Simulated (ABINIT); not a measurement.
**Run report: NaAl3, optical-spectrum calculation (part 1 of 2)**

System: NaAl3 (I4/mmm, 4 atoms in the cell).
Method: Kohn-Sham DFT of a periodic cell, LDA, HGH LDA, no spin polarisation (ABINIT 10.8.3).

The structure derives from a Materials Project entry.

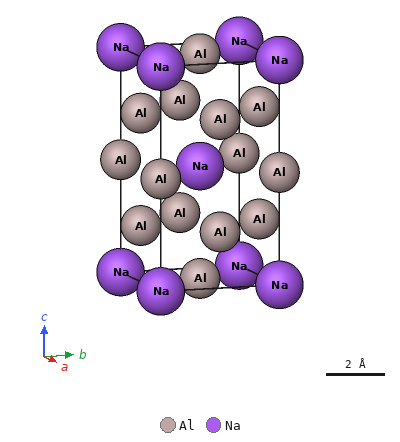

Fig. 1: The structure as given in the input (spheres-only view of the cell 2 times as large as that of the calculation, set on its symmetry axes, seen slightly off an axis). An atom can appear more than once, as a periodic image.

### Key numbers

| quantity | value |
| --- | --- |
| outcome | converged |
| space group (tolerance 0.01 Å) | I4/mmm (139) |
| electrons treated | 10 |
| free energy | −177.2683 eV |
| Fermi energy | 6.808 eV |
| gap on the k-point mesh | none (metallic) |
| pressure | −4.61 GPa |
| largest force (length of the vector) | under 0.001 eV/Å |
| hardware | 1 thread of Intel Xeon @ 2.50GHz (Skylake/Cascade Lake), 32 GiB of memory available, shared host |
| wall time | 6 min |
| peak memory | 1.4 GiB |

### Notes

Settings chosen away from the usual ones: diemac set to 1000.0. Points of doubt noted for this run: no intraband term.

### Input file
```
# Datasets
ndtset 3

# Pseudopotentials
pp_dirpath "./"
pseudos "Al.hgh, Na.hgh"

# Structure
acell 5.0412583895 5.0412583895 5.0412583895 Angstrom
rprim
    -0.4339632748     0.4339632748     0.7895262834
     0.4339632748    -0.4339632748     0.7895262834
     0.4339632748     0.4339632748    -0.7895262834
ntypat 2
znucl 13 11
natom 4
typat 1 1 1 2
xred
            1/2            1/2            0.0
            1/4            3/4            1/2
            3/4            1/4            1/2
            0.0            0.0            0.0

# Plane-wave basis
ecut 380.959407 eV

# k points
ngkpt 16 16 16
nshiftk 1
shiftk 0.0 0.0 0.0
istwfk *1

# Exchange and correlation
ixc 7

# Bands and occupations
occopt 4
tsmear 0.00499791

# SCF cycle
nstep 80
diemac 1000.0

# Output
iomode 3
prteig 0
prtebands 0

# Dataset 1: ground state
nband1 9
tolvrs1 1.0e-12
prtden1 1
prtwf1 0
kptopt1 1

# Dataset 2: empty bands at fixed density
iscf2 -3
getden2 1
nband2 15
nbdbuf2 4
tolwfr2 1.0e-12
nstep2 120
prtden2 0
kptopt2 1

# Dataset 3: wave functions and velocity matrix elements in the full zone
optdriver3 8
wfk_task3 "wfk_optics_fullbz"
getwfk3 2
nband3 11
kptopt3 1
prtevk3 1
inclvkb3 2
```

### File optic.abi
```
&FILES
 ddkfile_1 = 'runo_DS3_1_EVK.nc',
 ddkfile_2 = 'runo_DS3_2_EVK.nc',
 ddkfile_3 = 'runo_DS3_3_EVK.nc',
 wfkfile = 'runo_DS3_WFK.nc'
/
&PARAMETERS
 broadening = 0.003675,
 domega = 0.002,
 maxomega = 0.8,
 scissor = 0.000000,
 tolerance = 0.002
/
&COMPUTATIONS
 num_lin_comp = 2,
 lin_comp = 11,33,
 num_nonlin_comp = 0
/
```

Launched with:
```bash
abinit run.abi > log 2>&1
optic optic.abi > optic.log 2>&1
```

### The program's output
```
.Version 10.8.3 of ABINIT
 DATASET    1 : space group I4/m m m (#139); Bravais tI (body-center tetrag.)
================================================================================
 Values of the parameters that define the memory need for DATASET  1.
     intxc =       0    ionmov =       0      iscf =       7    lmnmax =       3
     lnmax =       3     mgfft =      36  mpssoang =       2    mqgrid =    3001
     natom =       4  nloc_mem =       1    nspden =       1   nspinor =       1
    nsppol =       1      nsym =      16    n1xccc =       0    ntypat =       2
    occopt =       4   xclevel =       1
       mpw =        1304          nfft =       46656          nkpt =         349
================================================================================
================================================================================

 DATASET    2 : space group I4/m m m (#139); Bravais tI (body-center tetrag.)
================================================================================
 Values of the parameters that define the memory need for DATASET  2.
     intxc =       0    ionmov =       0      iscf =      -3    lmnmax =       3
     lnmax =       3     mgfft =      36  mpssoang =       2    mqgrid =    3001
     natom =       4  nloc_mem =       1    nspden =       1   nspinor =       1
    nsppol =       1      nsym =      16    n1xccc =       0    ntypat =       2
    occopt =       4   xclevel =       1
       mpw =        1304          nfft =       46656          nkpt =         349
================================================================================
================================================================================

 DATASET    3 : space group I4/m m m (#139); Bravais tI (body-center tetrag.)
================================================================================
 Values of the parameters that define the memory need for DATASET  3.
     intxc =       0    ionmov =       0      iscf =       7    lmnmax =       3
     lnmax =       3     mgfft =      36  mpssoang =       2    mqgrid =    3001
     natom =       4  nloc_mem =       1    nspden =       1   nspinor =       1
    nsppol =       1      nsym =      16    n1xccc =       0    ntypat =       2
    occopt =       4   xclevel =       1
       mpw =        1304          nfft =       46656          nkpt =         349
================================================================================
================================================================================

--------------------------------------------------------------------------------
------------- Echo of variables that govern the present computation ------------
--------------------------------------------------------------------------------
 -outvars: echo values of preprocessed input variables --------
            acell      9.5265976861E+00  9.5265976861E+00  9.5265976861E+00 Bohr
              amu      2.69815390E+01  2.29897680E+01
           diemac      1.00000000E+03
             ecut      1.40000000E+01 Hartree
           getden1          0
           getden2          1
           getden3          0
           getwfk1          0
           getwfk2          0
           getwfk3          2
             iscf1          7
             iscf2         -3
             iscf3          7
                       outvar_i_n : Printing only first  50 k-points.
              ixc           7
           jdtset        1    2    3
                       outvar_i_n : Printing only first  50 k-points.
         kptrlatt       16    0    0      0   16    0      0    0   16
          kptrlen      1.32294193E+02
            natom           4
            nband1          9
            nband2         15
            nband3         11
           nbdbuf1          0
           nbdbuf2          4
           nbdbuf3          0
           ndtset           3
            ngfft          36      36      36
             nkpt         349
            nstep1         80
            nstep2        120
            nstep3         80
             nsym          16
           ntypat           2
                       prtocc : prtvol=0, do not print more k-points.
                       prtocc : prtvol=0, do not print more k-points.
                       prtocc : prtvol=0, do not print more k-points.
           occopt           4
        optdriver1          0
        optdriver2          0
        optdriver3          8
           prtden1          1
           prtden2          0
           prtden3          1
        prtebands           0
           prteig           0
           prtevk1          0
           prtevk2          0
           prtevk3          1
            prtwf1          0
            prtwf2          1
            prtwf3          1
            rprim     -4.3396327480E-01  4.3396327480E-01  7.8952628340E-01
                       4.3396327480E-01 -4.3396327480E-01  7.8952628340E-01
                       4.3396327480E-01  4.3396327480E-01 -7.8952628340E-01
          spgroup         139
           tolvrs1     1.00000000E-12
           tolvrs2     0.00000000E+00
           tolvrs3     0.00000000E+00
           tolwfr1     0.00000000E+00
           tolwfr2     1.00000000E-12
           tolwfr3     0.00000000E+00
           tsmear      4.99791000E-03 Hartree
            typat      1  1  1  2
         wfk_task1          0
         wfk_task2          0
         wfk_task3          7
                       outvars : Printing only first  50 k-points.
           xangst     -5.3752233642E-17 -5.3752233642E-17  3.9802059999E+00
                       2.1877209998E+00 -1.2144291127E-16  1.9901030000E+00
                      -1.2144291127E-16  2.1877209998E+00  1.9901030000E+00
                       0.0000000000E+00  0.0000000000E+00  0.0000000000E+00
            xcart     -1.0157700024E-16 -1.0157700024E-16  7.5214992645E+00
                       4.1341935296E+00 -2.2949384224E-16  3.7607496323E+00
                      -2.2949384224E-16  4.1341935296E+00  3.7607496323E+00
                       0.0000000000E+00  0.0000000000E+00  0.0000000000E+00
             xred      5.0000000000E-01  5.0000000000E-01 -2.4569967398E-17
                       2.5000000000E-01  7.5000000000E-01  5.0000000000E-01
                       7.5000000000E-01  2.5000000000E-01  5.0000000000E-01
                       0.0000000000E+00  0.0000000000E+00  0.0000000000E+00
            znucl       13.00000   11.00000

================================================================================

 chkinp: Checking input parameters for consistency, jdtset=   1.

 chkinp: Checking input parameters for consistency, jdtset=   2.

 chkinp: Checking input parameters for consistency, jdtset=   3.

================================================================================
== DATASET  1 ==================================================================

--- !DatasetInfo
iteration_state: {dtset: 1, }
dimensions: {natom: 4, nkpt: 349, mband: 9, nsppol: 1, nspinor: 1, nspden: 1, mpw: 1304, }
cutoff_energies: {ecut:  14.0, pawecutdg:  -1.0, }
electrons: {nelect:   1.00000000E+01, charge:   0.00000000E+00, occopt:   4.00000000E+00, tsmear:   4.99791000E-03, }
meta: {optdriver: 0, ionmov: 0, optcell: 0, iscf: 7, paral_kgb: 0, }
...

 Exchange-correlation functional for the present dataset will be:
  LDA: Perdew-Wang 92 LSD fit to Ceperley-Alder data - ixc=7
  J.P.Perdew and Y.Wang, PRB 45, 13244 (1992)

 Real(R)+Recip(G) space primitive vectors, cartesian coordinates (Bohr,Bohr^-1):
 R(1)= -4.1341935  4.1341935  7.5214993  G(1)=  0.0000000  0.1209426  0.0664761
 R(2)=  4.1341935 -4.1341935  7.5214993  G(2)=  0.1209426  0.0000000  0.0664761
 R(3)=  4.1341935  4.1341935 -7.5214993  G(3)=  0.1209426  0.1209426  0.0000000
 Unit cell volume ucvol=  5.1421651E+02 bohr^3
 Angles (23,13,12)=  1.28561312E+02  1.28561312E+02  7.57174721E+01 degrees

 getcut: wavevector=  0.0000  0.0000  0.0000  ngfft=  36  36  36
         ecut(hartree)=     14.000   => boxcut(ratio)=   2.24426

 getcut : COMMENT -
  Note that boxcut > 2.2 ; recall that boxcut=Gcut(box)/Gcut(sphere) = 2
  is sufficient for exact treatment of convolution.
  Such a large boxcut is a waste : you could raise ecut
  e.g. ecut=   17.628533 Hartrees makes boxcut=2

--- Pseudopotential description ------------------------------------------------
- pspini: atom type   1  psp file is ./Al.hgh
  13.00000   3.00000     10605                znucl, zion, pspdat
    3    1    1    0      2001   0.00000      pspcod,pspxc,lmax,lloc,mmax,r2well

 pspatm : COMMENT -
  the projectors are not normalized,
  so that the KB energies are not consistent with
  definition in PRB44, 8503 (1991).
  However, this does not influence the results obtained hereafter.

- pspini: atom type   2  psp file is ./Na.hgh
  11.00000   1.00000     10605                znucl, zion, pspdat
    3    1    1    0      2001   0.00000      pspcod,pspxc,lmax,lloc,mmax,r2well

 pspatm : COMMENT -
  the projectors are not normalized,
  so that the KB energies are not consistent with
  definition in PRB44, 8503 (1991).
  However, this does not influence the results obtained hereafter.

  -3.37299627E+02                                ecore*ucvol(ha*bohr**3)
--------------------------------------------------------------------------------

================================================================================

--- !BeginCycle
iteration_state: {dtset: 1, }
solver: {iscf: 7, nstep: 80, nline: 4, wfoptalg: 0, }
tolerances: {tolvrs: 1.00E-12, }
...

     iter   Etot(hartree)      deltaE(h)  residm     vres2
 ETOT  1  -6.5095762075739    -6.510E+00 1.076E-02 7.655E+00
 ETOT  2  -6.5144690961769    -4.893E-03 1.243E-02 3.012E-01
 ETOT  3  -6.5144890448961    -1.995E-05 5.899E-04 3.378E-03
 ETOT  4  -6.5144892536840    -2.088E-07 5.267E-04 4.123E-04
 ETOT  5  -6.5144892830007    -2.932E-08 3.633E-04 2.958E-05
 ETOT  6  -6.5144892867279    -3.727E-09 1.507E-04 1.118E-07
 ETOT  7  -6.5144892867408    -1.292E-11 8.400E-05 1.982E-09
 ETOT  8  -6.5144892867411    -3.331E-13 5.810E-05 4.836E-11
 ETOT  9  -6.5144892867412    -4.796E-14 6.122E-05 3.988E-13

 At SCF step    9       vres2   =  3.99E-13 < tolvrs=  1.00E-12 =>converged.

 Cartesian components of stress tensor (hartree/bohr^3)
  sigma(1 1)=  1.80465572E-04  sigma(3 2)=  0.00000000E+00
  sigma(2 2)=  1.80465572E-04  sigma(3 1)=  0.00000000E+00
  sigma(3 3)=  1.09312563E-04  sigma(2 1)=  0.00000000E+00
```
